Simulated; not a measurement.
# GdBr₃: which moments are parallel?

GdBr₃, monoclinic, space group C2/m (No. 12). Collinear spins, PBEsol+U. Arrows show the moments; their direction in space is only a way to draw them. Other atoms are drawn small. Thin lines mark a cell that repeats in the calculation.

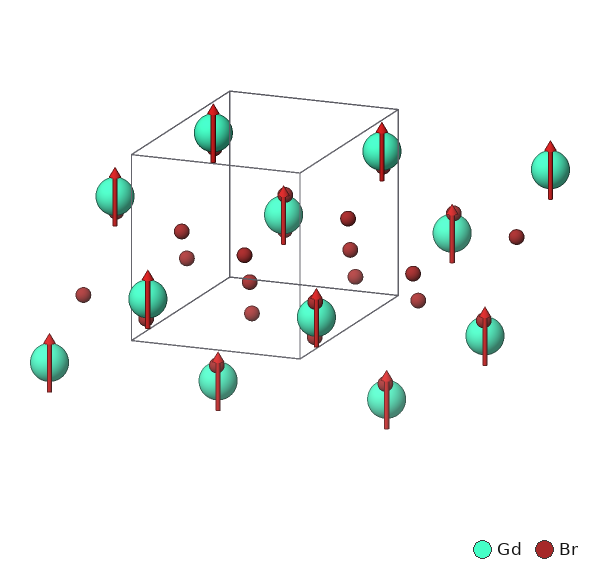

The Gd atoms carry 6.95 μB each, as the program attributes them to the atoms. All Gd moments point the same way: the order is ferromagnetic. Whether this order is the lowest in energy takes runs of other orders to tell.

Measured cost: 65 s on 4 threads of Arm Neoverse V2, shared host (SCF, PBEsol+U, spin-polarised, GdBr3, 8 atoms, k-mesh 6×6×6, cutoff 420 eV).
